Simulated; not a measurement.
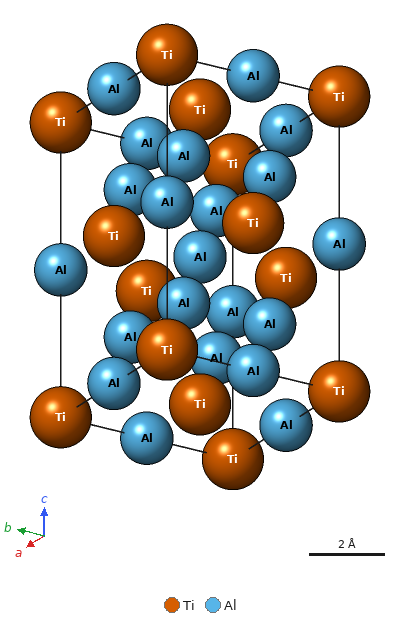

**Figure 1.** The starting structure (spheres-only view of the cell of the calculation, seen at an oblique angle). An atom can appear more than once, as a periodic image.

# Run report: TiAl3, geometry relaxation

System: TiAl3 (I4/mmm, 16 atoms in the cell).
Method: DFT PBEsol, scalar-relativistic, plane waves, PAW, no spin polarisation.

The structure derives from a Materials Project entry. It belongs to a series of runs on one base structure; here: 0 of 4 Ti sites taken by Hf, cell and atoms relaxed.

### Input
```yaml
crystal:
  lattice:
    - [3.8155481467, -3.8155481467, 0.0]
    - [-3.8155481467, -3.8155481467, 0.0]
    - [0.0, 0.0, -8.5539936143]
  atoms:
    - { symbol: Ti, position: [0.0, 0.5, 0.5] }
    - { symbol: Ti, position: [0.5, 0.5, 0.0] }
    - { symbol: Ti, position: [0.5, 1.0, 0.5] }
    - { symbol: Ti, position: [0.0, 1.0, 1.0] }
    - { symbol: Al, position: [0.0, 0.5, 0.0] }
    - { symbol: Al, position: [0.5, 0.5, 0.5] }
    - { symbol: Al, position: [0.5, 1.0, 0.0] }
    - { symbol: Al, position: [0.0, 1.0, 0.5] }
    - { symbol: Al, position: [0.75, 0.25, 0.25] }
    - { symbol: Al, position: [0.25, 0.25, 0.75] }
    - { symbol: Al, position: [0.25, 0.75, 0.25] }
    - { symbol: Al, position: [0.75, 0.75, 0.75] }
    - { symbol: Al, position: [0.25, 0.25, 0.25] }
    - { symbol: Al, position: [0.75, 0.25, 0.75] }
    - { symbol: Al, position: [0.75, 0.75, 0.25] }
    - { symbol: Al, position: [0.25, 0.75, 0.75] }
basis:
  ecutwfc: 420
kpoints:
  mp_grid: { grid: [8, 8, 4] }
hamiltonian:
  xc: pbesol
scf:
  occupations: { method: gaussian, width: 0.1 }
output:
  forces: true
  stress: true
  eigenvalues: true
relax:
  adjacent_minimum: "off"
  f_tol: 0.015
  max_steps: 60
  cell: { stress_tol: 0.15 }
```

Run as:
```bash
dft run input.yaml --threads 2 --pin off --max-ram 5120MiB --backend cpu --events-out ev --progress --plain --runs-dir out
```

### Log
```
Engine: dft, x86_64-unknown-linux-gnu
Pseudopotentials: kind: paw
Pseudopotential: Ti, paw, valence charge 12, recommended cutoff 420 eV (normal), Ti.paw
Pseudopotential: Al, paw, valence charge 3, recommended cutoff 420 eV (normal), Al.paw
Functional definition: PBEsol
  exchange = pbesol_x
  correlation = pbesol_c
Crystal: 16 atoms, lattice volume = 249.065 Å³
Basis set: ecut = 420 eV, 4825 PW (Γ), exchange–correlation on 80×80×120 points (8 copies of the dense FFT grid, shifted against one another)
Bands: 58, of which v1, the nominal top of the filled ones, is band 42 counted from 1 (41 counted from 0)
Symmetry: 64 space group operations
Space group: I4/mmm (ITA 139), of the structure as read, at distance tolerance 6.3e-5 Å
k-points: 45 of 256
Non-local potential: Ti, projectors of the file, l = 0: 3, l = 1: 2, l = 2: 3, l = 3: 1
Non-local potential: Al, projectors of the file, l = 0: 2, l = 1: 2, l = 2: 1
PAW form: soft (Blöchl's): semilocal exchange-correlation on the pseudo side does not see the compensation charge
PAW frozen core: Ti, regenerated for the run's functional, and the local potential with it (the file was generated under x = pbe(κ = 0.804, μ = 0.2195149727645171), c = pbe(β = 0.06672455060314922))
PAW frozen core: Al, regenerated for the run's functional, and the local potential with it (the file was generated under x = pbe(κ = 0.804, μ = 0.2195149727645171), c = pbe(β = 0.06672455060314922))
PAW one-centre angular grid: Ti, 590 points (default); XC on 64 Gauss nodes
PAW one-centre angular grid: Al, 110 points (default); XC on 64 Gauss nodes
Initial density: superposition of atomic densities (neutral atoms: chi_scale 0, normalization atom), corrected by the library's trained network
Initial wavefunctions: pseudopotential atomic-orbital guess
Functional: x = pbesol(κ = 0.804, μ = 0.12345679012345678), c = pbesol(β = 0.046)
SCF iter   1: F=—  HF=-16196.667818 eV  |F-HF|=—  |Δ(HF+E_count)|=         —  Δρ=5.11e-3  dr2=7.20e-2  ethr=1.77e-3  ⟨swp⟩=7.8  Hψ=12310  notcnv=0  defer=1
preconditioner: auto → Kerker (q_TF=auto, 2.276 Å⁻¹)  [metal: Δε(μ)=0.016 eV  Ē_g=5.376 eV  σ=0.100 eV  W_gap=0.09  n_scr=46 (ndim 8)  ℏωp=17.0 eV  f_vac=0.000  D(μ)=6.41/eV (n_scr^D=36)]
SCF iter   2: F=—  HF=-16196.655965 eV  |F-HF|=—  |Δ(HF+E_count)|=   1.19e-2  Δρ=2.04e-3  dr2=1.14e-2  ethr=8.57e-5  ⟨swp⟩=2.0  Hψ=3552  notcnv=0  defer=247
SCF iter   3: F=—  HF=-16196.654096 eV  |F-HF|=—  |Δ(HF+E_count)|=   1.87e-3  Δρ=4.60e-4  dr2=7.86e-4  ethr=1.35e-5  ⟨swp⟩=2.0  Hψ=2935  notcnv=0  defer=247
SCF iter   4: F=—  HF=-16196.653940 eV  |F-HF|=—  |Δ(HF+E_count)|=   1.55e-4  Δρ=1.24e-4  dr2=5.12e-5  ethr=9.35e-7  ⟨swp⟩=2.1  Hψ=3244  notcnv=0  defer=247
SCF iter   5: F=—  HF=-16196.654051 eV  |F-HF|=—  |Δ(HF+E_count)|=   1.11e-4  Δρ=1.98e-5  dr2=9.93e-7  ethr=6.09e-8  ⟨swp⟩=2.3  Hψ=3363  notcnv=0  defer=250
SCF iter   6: F=-16196.654051 eV  HF=-16196.654051 eV  |F-HF|=3.52e-8  |Δ(HF+E_count)|=   6.68e-8  Δρ=4.89e-6  dr2=5.92e-8  ethr=1.19e-10  ⟨swp⟩=11.1  Hψ=11381  notcnv=0
SCF 1 converged in 6 iterations: F = -16196.654051 eV  dr2 = 5.92e-8
  greatest PAW one-centre occupation: 0.999 electrons in one spin orbital (limit 2), on the Ti atom at site 3 (counted from 0), in its partial waves of l = 0
relax step   1: F+E_penalty+E_count = -16196.65405136 eV  Δ(F+E_penalty+E_count) = +0.000e0 eV  max|allowed force component| = 2.927e-18 eV/Å  Δτ_max = 0.0000 Å  P = +0.009 GPa  Ω = 249.065 Å³  (6 SCF iters, dr2 threshold 1.00e-7 eV, accepted)
Initial density: handed on by an earlier stage of this run
Initial wavefunctions: pseudopotential atomic-orbital guess (no wavefunctions were taken with the density)
iter 1 solved again at ethr=4.14e-7 eV; its pass at ethr=3.10e-3 eV (dr2=3.47e-4 eV) is discarded
SCF iter   1: F=—  HF=-16196.653912 eV  |F-HF|=—  |Δ(HF+E_count)|=         —  Δρ=4.86e-6  dr2=6.07e-8  ethr=4.14e-7  ⟨swp⟩=3.1  Hψ=17463  notcnv=0
eigensolver tolerance schedule: the retry pair's looser diagonalisation over-reported the residual by 5726.26 of it (diagonalisation noise at 3.24 of the residual, at the tolerance the schedule requests for it); recorded, not acted on — ethr = c·dr2/N_el stays at c = 1.0e-1
preconditioner: auto → Kerker (q_TF=auto, 2.276 Å⁻¹)  [metal: Δε(μ)=0.021 eV  Ē_g=5.339 eV  σ=0.100 eV  W_gap=0.12  n_scr=46 (ndim 8)  ℏωp=17.0 eV  f_vac=0.000  D(μ)=6.64/eV (n_scr^D=36)]
SCF iter   2: F=—  HF=-16196.654051 eV  |F-HF|=—  |Δ(HF+E_count)|=   1.40e-4  Δρ=2.84e-6  dr2=1.67e-8  ethr=7.22e-11  ⟨swp⟩=3.2  Hψ=4727  notcnv=0
iter 3 did not close the SCF: its close was put off for the readings that it lacked (scf_convergence_deferred on its scf_iter line)
SCF iter   3: F=-16196.654051 eV  HF=-16196.654051 eV  |F-HF|=2.67e-10  |Δ(HF+E_count)|=   1.54e-9  Δρ=7.39e-7  dr2=1.15e-9  ethr=1.99e-11  ⟨swp⟩=2.0  Hψ=2860  notcnv=0
iter 4 did not close the SCF: its close was put off for the readings that it lacked (scf_convergence_deferred on its scf_iter line)
SCF iter   4: F=-16196.654051 eV  HF=-16196.654051 eV  |F-HF|=3.09e-11  |Δ(HF+E_count)|=  1.78e-10  Δρ=2.25e-7  dr2=1.12e-10  ethr=1.37e-12  ⟨swp⟩=1.0  Hψ=2610  notcnv=0
iter 5 did not close the SCF: its close was put off for the readings that it lacked (scf_convergence_deferred on its scf_iter line)
SCF iter   5: F=-16196.654051 eV  HF=-16196.654051 eV  |F-HF|=0.00e0  |Δ(HF+E_count)|=  1.64e-11  Δρ=9.03e-8  dr2=1.53e-11  ethr=1.00e-12  ⟨swp⟩=1.0  Hψ=2610  notcnv=0
iter 6 did not close the SCF: its close was put off for the readings that it lacked (scf_convergence_deferred on its scf_iter line)
SCF iter   6: F=-16196.654051 eV  HF=-16196.654051 eV  |F-HF|=3.64e-12  |Δ(HF+E_count)|=  3.64e-12  Δρ=1.71e-8  dr2=7.28e-13  ethr=1.00e-12  ⟨swp⟩=1.0  Hψ=2610  notcnv=0
SCF iter   7: F=-16196.654051 eV  HF=-16196.654051 eV  |F-HF|=1.82e-12  |Δ(HF+E_count)|=    0.00e0  Δρ=1.06e-8  dr2=2.29e-13  ethr=1.00e-12  ⟨swp⟩=2.4  Hψ=6277  notcnv=0
SCF 2 converged in 7 iterations: F = -16196.654051 eV  dr2 = 2.29e-13
relax step   2: F+E_penalty+E_count = -16196.65405138 eV  Δ(F+E_penalty+E_count) = -2.560e-8 eV  max|allowed force component| = 4.608e-18 eV/Å  Δτ_max = 0.0000 Å  P = +0.009 GPa  Ω = 249.065 Å³  stress off target by 6.14e-2 GPa  SCF on the basis re-selected at this cell (its energy is not comparable with the rows above)  (7 SCF iters)
```

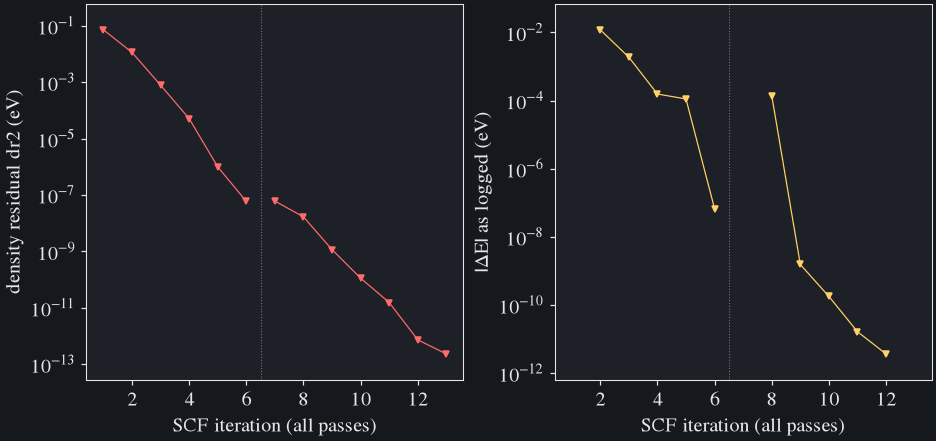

**Figure 2.** Convergence of the self-consistent field: density residual dr2 and size of the energy change against the SCF iteration. The dotted lines part the SCF passes of the relaxation: geometry steps, rejected trials and re-solves on a re-selected basis. The passes take 6 and 7 iterations.

```
basis re-selected at this cell: Δ(F+E_penalty+E_count) = -2.560e-8 eV, ΔP = -0.000 GPa vs the last step (what re-selecting the basis moved, of the pressure what is left beyond the Pulay correction that the steps carried, after the strain that the cell walked since its last selection, with what the two solves' SCF thresholds leave and, on support functions, any second-order correction that the steps lacked; it is no measure of the basis error at this ecutwfc). This SCF's stress stands 6.14e-2 GPa from its target on what of the cell is left free (relax.cell.stress_tol is 1.50e-1 GPa) and its largest allowed force component is 4.61e-18 eV/Å (relax.f_tol is 1.50e-2 eV/Å): within both
SCF converged after 7 iterations
Free energy (F): -16196.654051 eV
Harris-Foulkes:  -16196.654051 eV  (|F-HF|=1.82e-12)
Internal energy: -16196.620870 eV  (E = F + TS)
E sigma→0 (E₀):  -16196.637461 eV
Entropy (-TS):   -0.033182 eV (-2.074 meV/atom)
Fermi energy:    9.649485 eV
--- Per-component energies (eV) ---
  E_band       = -597.310855
  E_kinetic    = 1378.537558
  E_local      = -4747.057758  (includes V_loc(G=0)·N_el)
  E_nonlocal   = 167.419683
  E_hartree    = 2089.837299
  E_xc         = -866.731301
  E_vxc        = -845.083179  (∫ρ·V_xc dr)
  E_paw        = -9551.276657  (= ΣΔE_a)
  E_vpaw       = -730.802157  (= ΣTr[D̂ρ^β])
  E_aug_tail   = 0.000414  (compensation charges beyond the density's cutoff)
  E_ewald      = -4668.137313
  E_core_change = 0.787206  (= ΣΔE_core)
  E_smearing   = -0.033182  (= −TS)
  E_closure    = 0.000000  (closes the sum)
  Σ components = -16196.654051   (vs F -16196.654051, Δ=0.00e0)
--- Forces (eV/Å), atoms counted from 1 ---
  atom   1  Ti     0.00000000    -0.00000000    -0.00000000
  atom   2  Ti     0.00000000    -0.00000000    -0.00000000
  atom   3  Ti     0.00000000    -0.00000000     0.00000000
  atom   4  Ti     0.00000000    -0.00000000    -0.00000000
  atom   5  Al     0.00000000     0.00000000     0.00000000
  atom   6  Al     0.00000000     0.00000000     0.00000000
  atom   7  Al     0.00000000     0.00000000     0.00000000
  atom   8  Al     0.00000000     0.00000000     0.00000000
  atom   9  Al     0.00000000     0.00000000     0.00000000
  atom  10  Al     0.00000000     0.00000000     0.00000000
  atom  11  Al     0.00000000     0.00000000     0.00000000
  atom  12  Al    -0.00000000    -0.00000000     0.00000000
  atom  13  Al     0.00000000     0.00000000    -0.00000000
  atom  14  Al    -0.00000000     0.00000000    -0.00000000
  atom  15  Al    -0.00000000     0.00000000    -0.00000000
  atom  16  Al    -0.00000000     0.00000000    -0.00000000
  max |Σ_I F_I| component: 3.25e-18 eV/Å
--- Stress (GPa, compression-positive) ---
        0.043962       0.000000       0.000000
        0.000000       0.043962      -0.000000
        0.000000      -0.000000      -0.061385
  P = ⅓ Tr σ = 0.0088 GPa (0.088 kbar)
--- Band table (eV; the first three rows and the last of 45) ---
  k-point 0: bands = ["-46.4987", "-46.4986", "-46.4960", "-46.4960", "-22.9504", "-22.9504", "-22.9495", "-22.9495", "-22.9249", "-22.9249", "-22.9246", "-22.9246", "-22.8535", "-22.8503", "-22.8461", "-22.8461", "-0.4614", "1.1683", "2.0632", "3.8136", "3.8136", "4.6000", "4.6000", "5.2881", "5.2881", "5.9002", "5.9002", "6.7966", "6.9731", "6.9731", "7.0413", "7.4594", "7.4594", "7.6520", "8.2388", "8.4421", "8.4421", "8.6721", "8.6721", "8.7674", "8.7674", "9.4242", "10.3805", "10.3805", "10.5232", "10.6444", "11.4407", "11.4407", "11.4577", "11.4577", "11.6374", "11.6374", "11.9002", "12.1846", "12.3741", "12.3741", "12.5411", "12.5411"]
  k-point 1: bands = ["-46.4987", "-46.4986", "-46.4960", "-46.4960", "-22.9503", "-22.9503", "-22.9496", "-22.9496", "-22.9248", "-22.9248", "-22.9247", "-22.9247", "-22.8530", "-22.8507", "-22.8461", "-22.8461", "-0.3328", "0.6435", "2.7965", "3.8629", "3.8629", "4.6699", "4.6699", "5.1349", "5.1349", "5.4085", "5.6207", "5.6207", "7.2477", "7.2477", "7.7228", "7.9548", "7.9548", "8.1329", "8.4193", "8.4193", "8.4197", "8.4785", "8.4785", "8.7039", "8.7039", "9.5014", "10.5262", "10.5262", "10.5404", "10.6261", "11.2565", "11.2565", "11.2829", "11.2829", "11.4608", "11.4608", "11.5032", "11.6374", "11.6374", "12.2528", "12.4589", "12.9021"]
  k-point 2: bands = ["-46.4986", "-46.4986", "-46.4960", "-46.4960", "-22.9499", "-22.9499", "-22.9499", "-22.9499", "-22.9248", "-22.9248", "-22.9248", "-22.9248", "-22.8519", "-22.8519", "-22.8461", "-22.8461", "0.0463", "0.0463", "3.9196", "3.9196", "4.0142", "4.0142", "4.8674", "4.8674", "4.8674", "4.8674", "5.3992", "5.3992", "7.8392", "7.8392", "7.8392", "7.8392", "7.9110", "7.9110", "8.5136", "8.5136", "8.5786", "8.5786", "8.5786", "8.5786", "9.4362", "9.4362", "10.5295", "10.5295", "10.5827", "10.5827", "10.8752", "10.8752", "10.8752", "10.8752", "11.4102", "11.4102", "11.4589", "11.4589", "11.6374", "11.6374", "12.8950", "12.8950"]
  k-point 44: bands = ["-46.4973", "-46.4973", "-46.4973", "-46.4973", "-22.9540", "-22.9540", "-22.9540", "-22.9540", "-22.9227", "-22.9227", "-22.9227", "-22.9227", "-22.8490", "-22.8490", "-22.8490", "-22.8490", "2.3289", "2.3289", "2.3289", "2.3289", "2.6801", "2.6801", "2.6801", "2.6801", "6.0413", "6.0413", "6.0413", "6.0413", "6.7272", "6.7272", "6.7272", "6.7272", "8.6160", "8.6160", "8.6160", "8.6160", "9.4001", "9.4001", "9.4001", "9.4001", "10.1826", "10.1826", "10.1826", "10.1826", "11.4988", "11.4988", "11.4988", "11.4988", "11.7796", "11.7796", "11.7796", "11.7796", "12.4213", "12.4213", "12.4213", "12.4213", "12.8551", "12.8551"]
--- Relaxed structure (1 steps of the walk, 1 accepted, 1 SCFs on fresh bases) ---
  F+E_penalty+E_count = -16196.65405138 eV   max|allowed force component| = 4.608e-18 eV/Å   (the final SCF, on the basis selected at the relaxed cell)
  cell:  # Å, volume = 249.0651 Å³
    - [3.8155481467, -3.8155481467, 0.0]
    - [-3.8155481467, -3.8155481467, 0.0]
    - [0.0, 0.0, -8.5539936143]
  atoms:
    - { symbol: Ti, position: [0.0, 0.5, 0.5000000000000001] }
    - { symbol: Ti, position: [0.5, 0.5, 0.0] }
    - { symbol: Ti, position: [0.5000000000000001, 1.0, 0.5000000000000001] }
    - { symbol: Ti, position: [0.0, 1.0, 1.0000000000000002] }
    - { symbol: Al, position: [0.0, 0.5, 0.0] }
    - { symbol: Al, position: [0.5, 0.5, 0.5000000000000001] }
    - { symbol: Al, position: [0.5000000000000001, 1.0, 0.0] }
    - { symbol: Al, position: [0.0, 1.0, 0.5000000000000001] }
    - { symbol: Al, position: [0.75, 0.24999999999999994, 0.25000000000000006] }
    - { symbol: Al, position: [0.25, 0.25, 0.7500000000000002] }
    - { symbol: Al, position: [0.24999999999999994, 0.75, 0.25000000000000006] }
    - { symbol: Al, position: [0.7500000000000001, 0.7500000000000001, 0.7500000000000002] }
    - { symbol: Al, position: [0.25, 0.25, 0.25000000000000006] }
    - { symbol: Al, position: [0.75, 0.24999999999999994, 0.7500000000000002] }
    - { symbol: Al, position: [0.7500000000000001, 0.7500000000000001, 0.25000000000000006] }
    - { symbol: Al, position: [0.24999999999999994, 0.75, 0.7500000000000002] }
```

### Trajectory as extended XYZ (Å, eV, eV/Å), 2 frames, from step=1 to step=2
```
16
Lattice="3.8155 -3.8155 0.0000 -3.8155 -3.8155 0.0000 0.0000 0.0000 -8.5540" Properties=species:S:1:pos:R:3:forces:R:3 step=1 energy=-16196.65405 pressure_GPa=0.01
Ti   -1.9078   -1.9078   -4.2770    0.0000   0.0000   0.0000
Ti    0.0000   -3.8155    0.0000    0.0000   0.0000   0.0000
Ti   -1.9078   -5.7233   -4.2770    0.0000   0.0000   0.0000
Ti   -3.8155   -3.8155   -8.5540    0.0000   0.0000   0.0000
Al   -1.9078   -1.9078    0.0000    0.0000   0.0000   0.0000
Al    0.0000   -3.8155   -4.2770    0.0000   0.0000   0.0000
Al   -1.9078   -5.7233    0.0000    0.0000   0.0000   0.0000
Al   -3.8155   -3.8155   -4.2770    0.0000   0.0000   0.0000
Al    1.9078   -3.8155   -2.1385    0.0000   0.0000   0.0000
Al    0.0000   -1.9078   -6.4155    0.0000   0.0000   0.0000
Al   -1.9078   -3.8155   -2.1385    0.0000   0.0000   0.0000
Al    0.0000   -5.7233   -6.4155    0.0000   0.0000   0.0000
Al    0.0000   -1.9078   -2.1385    0.0000   0.0000   0.0000
Al    1.9078   -3.8155   -6.4155    0.0000   0.0000   0.0000
Al    0.0000   -5.7233   -2.1385    0.0000   0.0000   0.0000
Al   -1.9078   -3.8155   -6.4155    0.0000   0.0000   0.0000
16
Lattice="3.8155 -3.8155 0.0000 -3.8155 -3.8155 0.0000 0.0000 0.0000 -8.5540" Properties=species:S:1:pos:R:3:forces:R:3 step=2 energy=-16196.65405 pressure_GPa=0.01
Ti   -1.9078   -1.9078   -4.2770    0.0000   0.0000   0.0000
Ti    0.0000   -3.8155    0.0000    0.0000   0.0000   0.0000
Ti   -1.9078   -5.7233   -4.2770    0.0000   0.0000   0.0000
Ti   -3.8155   -3.8155   -8.5540    0.0000   0.0000   0.0000
Al   -1.9078   -1.9078    0.0000    0.0000   0.0000   0.0000
Al    0.0000   -3.8155   -4.2770    0.0000   0.0000   0.0000
Al   -1.9078   -5.7233    0.0000    0.0000   0.0000   0.0000
Al   -3.8155   -3.8155   -4.2770    0.0000   0.0000   0.0000
Al    1.9078   -3.8155   -2.1385    0.0000   0.0000   0.0000
Al    0.0000   -1.9078   -6.4155    0.0000   0.0000   0.0000
Al   -1.9078   -3.8155   -2.1385    0.0000   0.0000   0.0000
Al    0.0000   -5.7233   -6.4155    0.0000   0.0000   0.0000
Al    0.0000   -1.9078   -2.1385    0.0000   0.0000   0.0000
Al    1.9078   -3.8155   -6.4155    0.0000   0.0000   0.0000
Al    0.0000   -5.7233   -2.1385    0.0000   0.0000   0.0000
Al   -1.9078   -3.8155   -6.4155    0.0000   0.0000   0.0000
```

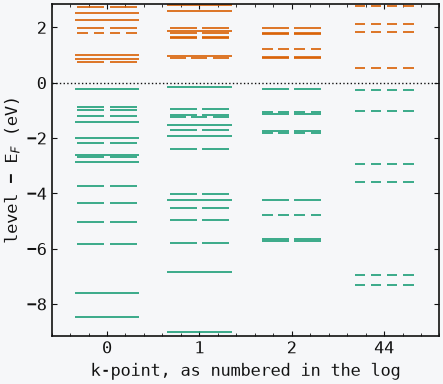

**Figure 3.** Kohn–Sham levels near the Fermi level (dotted) at the few k-points that the log prints; levels within 0.02 eV of each other stand side by side. The system is metallic on the full mesh.

### Key numbers

```json
{"quantity": "outcome", "value": "converged"}
{"quantity": "space group (tolerance 0.01 Å)", "value": "I4/mmm (139)"}
{"quantity": "electrons treated", "value": "84"}
{"quantity": "free energy", "value": "−16196.6541 eV"}
{"quantity": "Fermi energy", "value": "9.649 eV"}
{"quantity": "gap on the k-point mesh", "value": "none (metallic)"}
{"quantity": "pressure", "value": "0.01 GPa"}
{"quantity": "final volume", "value": "249.07 Å³"}
{"quantity": "largest force (length of the vector) at the end", "value": "under 0.001 eV/Å"}
{"quantity": "final cell", "value": "a = 5.396 Å, b = 5.396 Å, c = 8.554 Å, α = 90.00°, β = 90.00°, γ = 90.00°"}
{"quantity": "hardware", "value": "2 threads of Intel Xeon (Granite Rapids), 192 GiB of memory available, shared host"}
{"quantity": "wall time", "value": "24 s (CPU time 46 s)"}
{"quantity": "peak memory", "value": "0.9 GiB"}
```
